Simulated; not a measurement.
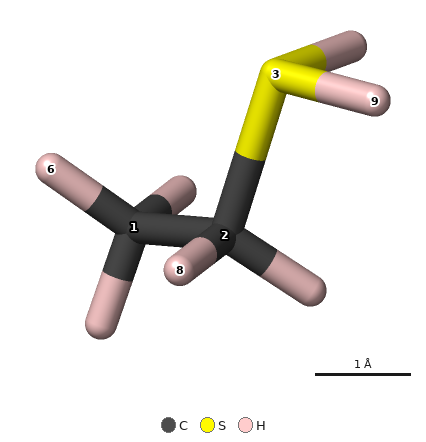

*The structure (stick view, seen at a tilt; atoms are numbered from 1 in the order of the input).*

Bond lengths as drawn: C–C 1.51 Å, C–H 1.09 Å, C–S 1.83 Å and H–S 1.35 Å.

# Single-point calculation of C2H7S (charge +1)

- system: C2H7S, charge +1
- method: RKS wB97M-V/def2-TZVPP

The geometry comes from this level: PBE0-D4/def2-TZVP.

### Log
```
Functional definition: wB97M-V
  name "wB97M-V"
  cite "Mardirossian & Head-Gordon, J. Chem. Phys. 144, 214110 (2016) doi:10.1063/1.4952647"
  cite "Becke, J. Chem. Phys. 107, 8554 (1997) doi:10.1063/1.475007"
  cite "Vydrov & Van Voorhis, J. Chem. Phys. 133, 244103 (2010) doi:10.1063/1.3521275"
  # Of w^i u^j: cxij and so on, Table III.
  parameter omega = 0.3/bohr
  parameter cx = 0.15
  parameter cx01 = 1.007
  parameter cx10 = 0.259
  parameter css00 = 0.443
  parameter css04 = -1.437
  parameter css10 = -4.535
  parameter css20 = -3.390
  parameter css43 = 4.278
  parameter cos00 = 1.000
  parameter cos10 = 1.358
  parameter cos20 = 2.924
  parameter cos21 = -8.812
  parameter cos60 = -1.390
  parameter cos61 = 9.142
  parameter b = 6.0
  parameter c = 0.01
  gx(w, u) = 1 - cx + cx01*u + cx10*w
  gss(w, u) = css00 + css04*u^4 + css10*w + css20*w^2 + css43*w^4*u^3
  gos(w, u) = cos00 + cos10*w + (cos20 + cos21*u)*w^2 + (cos60 + cos61*u)*w^6
  exchange = spin_sum(e_x_unif_sr(omega)*gx(b97_w, b97_u_x)) + cx*exact_x_sr(omega) + exact_x_lr(omega)
  correlation = spin_sum(e_c_pw_mod_same_spin*gss(b97_w, b97_u_same))
      + integral(e_c_pw_mod_opposite_spin*gos(b97_w_opposite, b97_u_opposite)) + vv10(b, c)
1064 factors; their error is unknown
269 factors; integrals over basis functions are off by at most 1.1e-5 eV
mean field evaluation 1: about -13007.0630 eV, gradient 5.8e1 eV
mean field evaluation 2: about -13009.5447 eV, gradient 4.7e1 eV
mean field evaluation 4: about -13014.8545 eV, gradient 1.4e0 eV
mean field evaluation 8: about -13014.8551 eV, gradient 4.8e-1 eV
mean field evaluation 16: about -13014.8554 eV, gradient 1.7e-5 eV
mean field -13014.85538417 eV, -478.2871135823 hartree, gradient 1.7e-5 eV, S^2 0.000000; 0 other end points of the search recorded, 0 dependent functions left out
reference -13014.85542752 eV, -478.2871151755 hartree; 17, 17 occupied and 185, 185 virtual orbitals, 1064 factors
Total energy: -13014.85542752 eV, -478.2871151755 hartree
```

This output came from the following input.

### Input
```yaml
crystal:
  periodic: [false, false, false]
  atoms:
    - {symbol: C, position_ang: [-0.958606, 0.528085, -0.800360]}
    - {symbol: C, position_ang: [-0.537067, -0.617384, 0.093625]}
    - {symbol: S, position_ang: [1.016323, -0.173025, 0.956517]}
    - {symbol: H, position_ang: [-1.918169, 0.262975, -1.248509]}
    - {symbol: H, position_ang: [-0.250349, 0.697128, -1.613060]}
    - {symbol: H, position_ang: [-1.097443, 1.455750, -0.243138]}
    - {symbol: H, position_ang: [1.880108, -0.226602, -0.082437]}
    - {symbol: H, position_ang: [-1.237597, -0.789055, 0.914261]}
    - {symbol: H, position_ang: [1.387924, -1.377080, 1.448531]}
    - {symbol: H, position_ang: [-0.363994, -1.550724, -0.440868]}
basis:
  gaussian: {orbitals: def2-TZVPP}
total_charge: 1
hamiltonian: {xc: {name: wB97M-V}}
```

Command:
```bash
dft run in.yaml --threads 2 --pin off --events-out ev --progress --plain --max-ram 4352MiB
```

### Results in brief

```json
{"quantity": "outcome", "value": "converged"}
{"quantity": "total energy", "value": "−13014.8554 eV"}
{"quantity": "SCF solution under orbital rotations", "value": "stable"}
{"quantity": "hardware", "value": "2 threads of Intel Xeon @ 2.50GHz, 11 GiB of memory available, shared host"}
{"quantity": "wall time", "value": "15 s (CPU time 24 s)"}
{"quantity": "peak memory", "value": "0.43 GiB"}
```
